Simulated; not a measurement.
Run report: ZrGe53, single-point calculation (part 1 of 2)

ZrGe53 (defect cell, 54 atoms in the cell), computed with DFT PBE, scalar-relativistic, plane waves, PAW, spin-polarised.

The structure derives from an entry of the Crystallography Open Database.

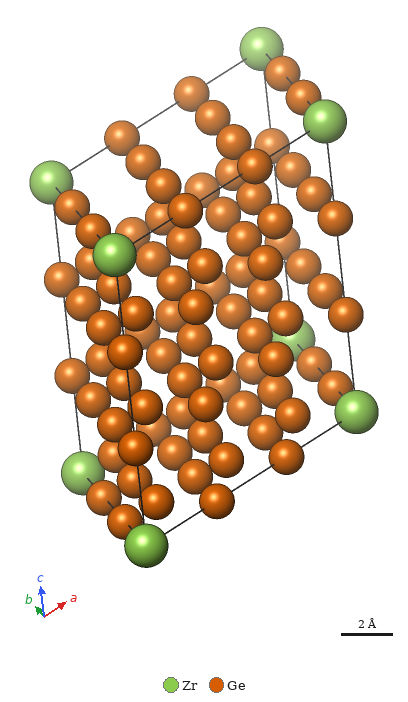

*The structure as given in the input (spheres-only view of the cell of the calculation, seen slightly off an axis). An atom can appear more than once, as a periodic image.*

## Key numbers

| quantity | value |
| --- | --- |
| outcome | converged |
| electrons treated | 754 |
| free energy | −231797.4845 eV |
| Fermi energy | 8.716 eV |
| gap on the k-point mesh | 0.22 eV |
| net moment of the cell | 0.00 μB |
| integrated absolute moment | 0.00 μB |
| largest force (length of the vector) | 0.006 eV/Å |
| hardware | 8 threads of Intel Xeon (Granite Rapids), 32 GiB of memory available, shared host |
| wall time | 1.9 min (CPU time 15 min) |
| peak memory | 3.3 GiB |

## Notes

Warnings of the run: some starting moments were not kept. So coarse a mesh can miss the band edges, so the true gap of this method can be much smaller, or zero. The k-point mesh is coarse for a cell of this size, so the results may not be converged.

## Input
```yaml
crystal:
  lattice:
    - [0.0, 8.48673, 8.48673]
    - [8.48673, 0.0, 8.48673]
    - [8.48673, 8.48673, 0.0]
  atoms:
    - { symbol: Zr, position: [-0.0002090921, 0.0002367985, -1.34249e-05], spin: 0.2 }
    - { symbol: Ge, position: [-0.0012373, -0.0008310519, 0.3357070814] }
    - { symbol: Ge, position: [-0.0013689274, -0.0008651772, 0.6668607707] }
    - { symbol: Ge, position: [-0.001231008, 0.3359077743, -0.0011771624] }
    - { symbol: Ge, position: [0.0009621271, 0.3332893675, 0.3329699034] }
    - { symbol: Ge, position: [-0.0012179023, 0.3359148996, 0.6664642585] }
    - { symbol: Ge, position: [-0.0013496222, 0.6670473351, -0.0011198466] }
    - { symbol: Ge, position: [-0.0012500485, 0.6669760121, 0.3354833763] }
    - { symbol: Ge, position: [-0.0003599932, 0.6669833023, 0.6667265299] }
    - { symbol: Ge, position: [0.3351899435, -0.0009487161, -0.0011645732] }
    - { symbol: Ge, position: [0.3327261136, 0.0013125485, 0.3330547882] }
    - { symbol: Ge, position: [0.3354618446, -0.0009594612, 0.6665984746] }
    - { symbol: Ge, position: [0.3327500107, 0.3331216127, 0.0011488817] }
    - { symbol: Ge, position: [0.3329840606, 0.3330989932, 0.3329036697] }
    - { symbol: Ge, position: [0.3332674817, 0.3336380575, 0.6664910442] }
    - { symbol: Ge, position: [0.335612175, 0.666582381, -0.0011383766] }
    - { symbol: Ge, position: [0.3332621213, 0.6667811564, 0.3333632306] }
    - { symbol: Ge, position: [0.3332621362, 0.6667316418, 0.666577367] }
    - { symbol: Ge, position: [0.6661431162, -0.0008163941, -0.0010799515] }
    - { symbol: Ge, position: [0.666607139, -0.0009065466, 0.3355064654] }
    - { symbol: Ge, position: [0.6665656785, 3.7748e-05, 0.6667292948] }
    - { symbol: Ge, position: [0.6667473177, 0.3356664423, -0.0012326433] }
    - { symbol: Ge, position: [0.6665312333, 0.3336464435, 0.3333508085] }
    - { symbol: Ge, position: [0.6663511114, 0.3336864198, 0.6665254446] }
    - { symbol: Ge, position: [0.6665870707, 0.6669957276, -0.000269757] }
    - { symbol: Ge, position: [0.6663387402, 0.6668656829, 0.3333848845] }
    - { symbol: Ge, position: [0.666578517, 0.6669438531, 0.6666974494] }
    - { symbol: Ge, position: [0.0875585184, 0.0882881751, 0.0880989701], spin: 0.2 }
    - { symbol: Ge, position: [0.0821365589, 0.0826777465, 0.4178234814] }
    - { symbol: Ge, position: [0.0878699128, 0.0883243265, 0.7360485464], spin: 0.2 }
    - { symbol: Ge, position: [0.0821474197, 0.4180105913, 0.0823517255] }
    - { symbol: Ge, position: [0.0823702702, 0.4179515005, 0.417464442] }
    - { symbol: Ge, position: [0.0833971569, 0.4168100289, 0.749900467] }
    - { symbol: Ge, position: [0.088014609, 0.7363091826, 0.0878773948], spin: 0.2 }
    - { symbol: Ge, position: [0.0833792826, 0.7502459714, 0.4165366903] }
    - { symbol: Ge, position: [0.0833760671, 0.7501862962, 0.7499643531] }
    - { symbol: Ge, position: [0.4171603779, 0.0825323077, 0.0824341511] }
    - { symbol: Ge, position: [0.4175835982, 0.0825145558, 0.4175883411] }
    - { symbol: Ge, position: [0.4163791219, 0.0837505931, 0.7499014595] }
    - { symbol: Ge, position: [0.4177120382, 0.4175942445, 0.0823115456] }
    - { symbol: Ge, position: [0.4163351279, 0.416570898, 0.416272111] }
    - { symbol: Ge, position: [0.4161397366, 0.4165184756, 0.7509345727] }
    - { symbol: Ge, position: [0.4163951293, 0.7500998958, 0.0834774905] }
    - { symbol: Ge, position: [0.4161234364, 0.7511110581, 0.4163686332] }
    - { symbol: Ge, position: [0.4164109125, 0.7500837421, 0.7499448822] }
    - { symbol: Ge, position: [0.7358627467, 0.0880609619, 0.0879174711], spin: 0.2 }
    - { symbol: Ge, position: [0.7498597469, 0.0837663906, 0.4165421718] }
    - { symbol: Ge, position: [0.7496671629, 0.0838181916, 0.750012012] }
    - { symbol: Ge, position: [0.7498713778, 0.4168094755, 0.0834640088] }
    - { symbol: Ge, position: [0.7507553949, 0.4166670141, 0.4163153916] }
    - { symbol: Ge, position: [0.7498452086, 0.4167771438, 0.7498232394] }
    - { symbol: Ge, position: [0.7496992489, 0.7502717502, 0.0835147918] }
    - { symbol: Ge, position: [0.7498052583, 0.7501606173, 0.4165148588] }
    - { symbol: Ge, position: [0.7498430164, 0.7502401162, 0.7499366585] }
magnetization:
  spin_polarized: true
basis:
  ecutwfc: 420
  fft_grid_basis: typed
kpoints:
  mp_grid: { grid: [1, 1, 1] }
hamiltonian:
  xc: pbe
  pseudopotentials: { kind: paw }
scf:
  occupations: { method: gaussian, width: 0.05 }
output:
  forces: true
  stress: false
  eigenvalues: true
  bader: true
  write_density: true
  volumetric_format: npy
  populations: true
```

Command:
```bash
dft run input.yaml --threads 8 --pin off --max-ram 16384MiB --backend cpu --events-out ev --progress --plain --runs-dir out
```

## Output
```
Engine: dft, x86_64-unknown-linux-gnu
Pseudopotentials: kind: paw
Pseudopotential: Zr, paw, valence charge 12, recommended cutoff 420 eV (normal), Zr.paw
Pseudopotential: Ge, paw, valence charge 14, recommended cutoff 420 eV (normal), Ge.paw
Functional definition: PBE
  parameter kappa = 0.804
  parameter beta = 0.06672455060314922
  exchange = pbe_x(kappa = kappa, mu = beta*pi^2/3)
  correlation = pbe_c(beta = beta)
Crystal: 54 atoms, lattice volume = 1222.506 Å³
Basis set: ecut = 420 eV, 23973 PW (Γ), exchange–correlation on 162×162×162 points (8 copies of the dense FFT grid, shifted against one another)
Bands: 453, of which v1, the nominal top of the filled ones, is band 377 counted from 1 (376 counted from 0)
Symmetry: 1 space group operations
Space group: P1 (ITA 1), of the structure as read, at distance tolerance 1.1e-4 Å
Magnetic group: BNS 1.1 (UNI 1), of the structure as read, at distance tolerance 1.1e-4 Å
k-points: 1
Non-local potential: Zr, projectors of the file, l = 0: 3, l = 1: 2, l = 2: 2, l = 3: 2
Non-local potential: Ge, projectors of the file, l = 0: 2, l = 1: 2, l = 2: 3, l = 3: 1
PAW form: soft (Blöchl's): semilocal exchange-correlation on the pseudo side does not see the compensation charge
PAW one-centre angular grid: Zr, 590 points (default); XC on 64 Gauss nodes
PAW one-centre angular grid: Ge, 590 points (default); XC on 64 Gauss nodes
Initial density: superposition of atomic densities (chi_scale 0.1, normalization cell, long waves kept (reshape's long-wave potential 0.17 eV rms))
Starting moments: Σ|m| = 1 μB on 5 of 54 sites
Initial wavefunctions: pseudopotential atomic-orbital guess
Functional: x = pbe(κ = 0.804, μ = 0.2195149727645171), c = pbe(β = 0.06672455060314922)
SCF iter   1: F=—  HF=-231792.773810 eV  |F-HF|=—  |Δ(HF+E_count)|=         —  Δρ=2.20e-2 (↑2.12e-2 ↓2.20e-2)  dr2=6.44e1  dr2_m=1.37e-2  M=0.288 μB ∫|m|=0.325 μB  β_m=0.30  ethr=3.10e-3  ⟨swp⟩=5.0  Hψ=3518  notcnv=0  defer=60
Mixer restart at iter 1: flushing history
preconditioner: auto → Resta (q_TF=auto, 2.517 Å⁻¹)  ε∞=2.7  [insulator: Δε(μ)=0.097 eV  Ē_g=22.123 eV  σ=0.050 eV  W_gap=0.61  n_scr=330 (ndim 8)  ℏωp=29.0 eV  f_vac=0.000  D(μ)=62.61/eV (n_scr^D=560)  ε∞_Penn≈2.7]
spin=Collinear: Resta preconditioning applied to the charge; magnetization (m = ρ↑ − ρ↓) channel mixes plain (no charge-response kernel on spin).
SCF iter   2: F=—  HF=-231794.960081 eV  |F-HF|=—  |Δ(HF+E_count)|=    2.19e0  Δρ=1.56e-2 (↑1.55e-2 ↓1.56e-2)  dr2=1.17e1  dr2_m=7.98e-3  M=0.103 μB ∫|m|=0.163 μB  β_m=0.34  ethr=3.10e-3  ⟨swp⟩=2.0  Hψ=1811  notcnv=0  defer=124
SCF iter   3: F=—  HF=-231795.803536 eV  |F-HF|=—  |Δ(HF+E_count)|=   8.43e-1  Δρ=1.14e-2 (↑1.13e-2 ↓1.14e-2)  dr2=5.95e0  dr2_m=4.09e-3  M=0.021 μB ∫|m|=0.103 μB  β_m=0.67  ethr=1.55e-3  ⟨swp⟩=1.0  Hψ=1042  notcnv=0  defer=130
SCF iter   4: F=—  HF=-231797.428926 eV  |F-HF|=—  |Δ(HF+E_count)|=    1.63e0  Δρ=3.38e-3 (↑3.36e-3 ↓3.38e-3)  dr2=8.36e-1  dr2_m=2.55e-4  M=-0.000 μB ∫|m|=0.053 μB  β_m=0.60  ethr=7.90e-4  ⟨swp⟩=2.0  Hψ=1386  notcnv=0  defer=130
SCF iter   5: F=—  HF=-231797.448317 eV  |F-HF|=—  |Δ(HF+E_count)|=   1.94e-2  Δρ=9.39e-4 (↑9.39e-4 ↓9.27e-4)  dr2=1.18e-1  dr2_m=4.02e-5  M=-0.001 μB ∫|m|=0.017 μB  β_m=0.69  ethr=1.11e-4  ⟨swp⟩=2.0  Hψ=1184  notcnv=0  defer=130
SCF iter   6: F=—  HF=-231797.472624 eV  |F-HF|=—  |Δ(HF+E_count)|=   2.43e-2  Δρ=4.78e-4 (↑4.78e-4 ↓4.74e-4)  dr2=2.32e-2  dr2_m=5.18e-6  M=-0.000 μB ∫|m|=0.007 μB  β_m=0.84  ethr=1.57e-5  ⟨swp⟩=2.0  Hψ=1658  notcnv=0  defer=130
SCF iter   7: F=—  HF=-231797.483758 eV  |F-HF|=—  |Δ(HF+E_count)|=   1.11e-2  Δρ=1.35e-4 (↑1.35e-4 ↓1.33e-4)  dr2=1.14e-3  dr2_m=1.19e-7  M=0.000 μB ∫|m|=0.001 μB  β_m=0.81  ethr=3.08e-6  ⟨swp⟩=3.0  Hψ=1796  notcnv=0  defer=130
SCF iter   8: F=—  HF=-231797.484452 eV  |F-HF|=—  |Δ(HF+E_count)|=   6.94e-4  Δρ=4.02e-5 (↑4.02e-5 ↓4.00e-5)  dr2=7.42e-5  dr2_m=1.99e-8  M=0.000 μB ∫|m|=0.000 μB  β_m=0.73  ethr=1.51e-7  ⟨swp⟩=2.0  Hψ=1658  notcnv=0  defer=130
SCF iter   9: F=—  HF=-231797.484462 eV  |F-HF|=—  |Δ(HF+E_count)|=   9.63e-6  Δρ=1.47e-5 (↑1.47e-5 ↓1.47e-5)  dr2=8.66e-6  dr2_m=1.03e-8  M=0.000 μB ∫|m|=0.000 μB  β_m=0.75  ethr=9.83e-9  ⟨swp⟩=2.0  Hψ=1660  notcnv=0  defer=130
SCF iter  10: F=—  HF=-231797.484479 eV  |F-HF|=—  |Δ(HF+E_count)|=   1.72e-5  Δρ=5.54e-6 (↑5.54e-6 ↓5.43e-6)  dr2=2.88e-6  dr2_m=6.33e-10  M=0.000 μB ∫|m|=0.000 μB  β_m=0.76  ethr=1.15e-9  ⟨swp⟩=2.0  Hψ=1660  notcnv=0  defer=130
SCF iter  11: F=—  HF=-231797.484482 eV  |F-HF|=—  |Δ(HF+E_count)|=   3.01e-6  Δρ=2.10e-6 (↑2.10e-6 ↓2.10e-6)  dr2=5.59e-7  dr2_m=1.10e-10  M=0.000 μB ∫|m|=0.000 μB  β_m=0.74  ethr=3.83e-10  ⟨swp⟩=2.0  Hψ=1658  notcnv=0  defer=130
SCF iter  12: F=—  HF=-231797.484482 eV  |F-HF|=—  |Δ(HF+E_count)|=   2.91e-7  Δρ=6.75e-7 (↑6.70e-7 ↓6.75e-7)  dr2=2.92e-8  dr2_m=7.33e-12  M=-0.000 μB ∫|m|=0.000 μB  β_m=0.86  ethr=7.42e-11  ⟨swp⟩=2.0  Hψ=1658  notcnv=0  defer=130
SCF iter  13: F=-231797.484482 eV  HF=-231797.484482 eV  |F-HF|=4.45e-9  |Δ(HF+E_count)|=   5.59e-8  Δρ=2.99e-7 (↑2.99e-7 ↓2.98e-7)  dr2=9.67e-9  dr2_m=4.88e-13  M=-0.000 μB ∫|m|=0.000 μB  ethr=3.87e-12  ⟨swp⟩=8.5  Hψ=4568  notcnv=0
SCF 1 converged in 13 iterations: F = -231797.484482 eV  dr2 = 9.67e-9
  greatest PAW one-centre occupation: 0.998 electrons in one spin orbital (limit 2), on the Ge atom at site 18 (counted from 0), in its partial waves of l = 2
```

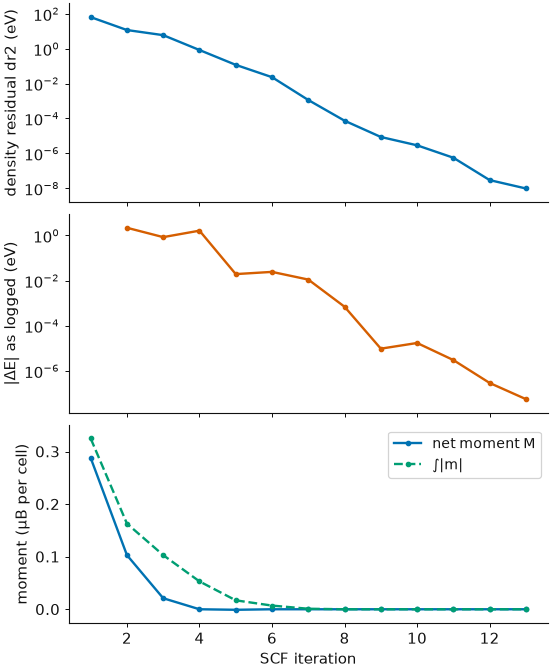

*Convergence of the self-consistent field: density residual dr2, size of the energy change and magnetic moment against the SCF iteration.*

The residual falls at every step. The net moment goes from 0.3 to 0.0 μB per cell, and ∫|m| falls to zero.

```
iteration 13: the least curvature of the free energy that was read at this close is 0.501 (0.643 in the run's own bands): not negative
WARN: the starting moments were not kept: the SCF closed with an absolute magnetisation of 4.1e-6 μB, where they sum to 1 μB in size (5 sites). That is at most 0.1 of that sum. Measured as dr2_m measures the in/out step, that magnetisation stands 1.1e-13 eV from none, at or under the dr2_threshold of 1.0e-7 eV: it is no larger than a step whose dr2_m would equal this threshold. The system may hold no moment; this SCF shows only that its start led to no more than that. To try another start: raise the starting moments (crystal.atoms[].spin, magnetization.per_species, magnetization.initial_magnetization, or on a non-collinear deck that types none of these the spinor_matrix: blocks that start its atoms; where the total moment is fixed, keep their sum and leave initial_magnetization as it is; typed ones take the place of any that the run laid by itself, positive ones on a crystal's lanthanoids without a Hubbard term where scf.initial_density.shell_occupations: [] is typed) or, if the notice of its spin-set hold's release reads "site moments contracting" or "site moments show no strong build", lengthen the hold (scf.mixing.spin_hold: { on: { confirm: 4 } }). Each may lead to a state that holds a moment. A second SCF, from the converged charge density, with the starting moments and any scf.initial_density.shell_occupations laid on it anew, would have followed, and was not run: the deck does not ask for one (magnetization.retry_lost_moments is false, the default). To let it run, set magnetization.retry_lost_moments: true and run the deck again, where that key's refused combinations let it; where memory then withholds it, that run's warning says so.
SCF converged after 13 iterations
Magnetization: -0.0000 μB (377.0000 up, 377.0000 down)
Absolute magnetization: 0.0000 μB (∫|ρ↑−ρ↓|, with the PAW one-centre terms)
Spin contamination: 0.0000 ħ² per cell (⟨S²⟩ above its minimum at these occupations)
Per-site moments (μB) at R_I (Å): [(-5.039551203290805e-8, 1.0668878369065482), (4.4499823463693855e-8, 1.00243203291955), (4.738131872401064e-8, 1.0025860341039707), (4.4809090266329105e-8, 1.0025126590819435), (-9.98781631167962e-9, 1.011422765860566), (3.8905028252836515e-8, 1.0023853536953449), (4.223264853511825e-8, 1.0025979999851535), (4.070345431443046e-8, 1.0025090938745236), (-1.4446113549800848e-10, 1.009766427951621), (4.108505542190032e-8, 1.0026629820028619), (-1.0236195517644409e-8, 1.0114016078392303), (3.76414671246687e-8, 1.0024234426284717), (-9.313091470016162e-9, 1.0114533355854858), (-1.543450996306613e-8, 1.011360830379083), (3.05580623949333e-9, 1.0100629978170308), (4.001982022858915e-8, 1.0023804677892463), (2.277444091932019e-9, 1.0101136922862868), (9.315280865025883e-10, 1.0100551937552091), (4.7539204355457084e-8, 1.0023691280748948), (3.562920701161446e-8, 1.002458274009446), (-1.466380639853153e-9, 1.0097690113764932), (3.3730785841836487e-8, 1.0025600858212176), (1.8263951251017264e-9, 1.0101022488324147), (2.8005885164845872e-9, 1.0100548955762798), (-1.1033403089481792e-9, 1.0097526236860206), (1.2599318235847934e-9, 1.0100622114094193), (-6.338192730798863e-9, 1.0097784445718883), (-6.026998263620503e-8, 1.00243203291955), (1.0197319592644286e-8, 1.0065480402818499), (-5.996857384757773e-8, 1.0023853536953449), (1.1128058206534228e-8, 1.006593105051005), (1.2763867120677452e-8, 1.006552541963702), (9.390816598505712e-9, 1.0062747300597956), (-6.152898626826395e-8, 1.0023804677892463), (9.70193650291441e-9, 1.0062792882599245), (8.538005256367885e-9, 1.0062456743637238), (1.0567720872081861e-8, 1.0064819574889834), (1.2592546972586788e-8, 1.0065927424491645), (1.2333853662934557e-8, 1.006307756835052), (1.3202977871009509e-8, 1.0065040494752995), (-6.575544734687054e-9, 1.011360830379083), (-8.195910887493819e-9, 1.0113900545680274), (9.528610428133222e-9, 1.006253923151275), (-6.8510597950530435e-9, 1.0113897637112959), (1.2089969003553028e-8, 1.0062550507408206), (-5.908068794192798e-8, 1.0023691280748948), (1.3436346204857972e-8, 1.0061977864483667), (7.310758432581744e-9, 1.0062216962653108), (9.605170227132059e-9, 1.0061747552878257), (-7.244145772593455e-9, 1.0113995278758343), (1.1811110566261061e-8, 1.0063360831874089), (1.0345705239047943e-8, 1.0062362464961672), (1.0774328558126671e-8, 1.0063157020751683), (6.45203265975284e-9, 1.0097526236860206)]
Free energy (F): -231797.484482 eV
Harris-Foulkes:  -231797.484482 eV  (|F-HF|=4.45e-9)
Internal energy: -231797.483602 eV  (E = F + TS)
E sigma→0 (E₀):  -231797.484042 eV
Entropy (-TS):   -0.000881 eV (-0.016 meV/atom)
Fermi energy:    8.716469 eV
--- Per-component energies (eV) ---
  E_band       = -7886.339187
  E_kinetic    = 6290.046628
  E_local      = -132006.578652  (includes V_loc(G=0)·N_el)
  E_nonlocal   = 22318.815753
  E_hartree    = 57955.971067
  E_xc         = -4170.352342
  E_vxc        = -3622.252909  (∫ρ·V_xc dr)
  E_paw        = -110068.659168  (= ΣΔE_a)
  E_vpaw       = -16778.335120  (= ΣTr[D̂ρ^β])
  E_aug_tail   = 0.018998  (compensation charges beyond the density's cutoff)
  E_ewald      = -72116.745885
  E_smearing   = -0.000881  (= −TS)
  E_closure    = -0.000000  (closes the sum)
  Σ components = -231797.484482   (vs F -231797.484482, Δ=0.00e0)
```
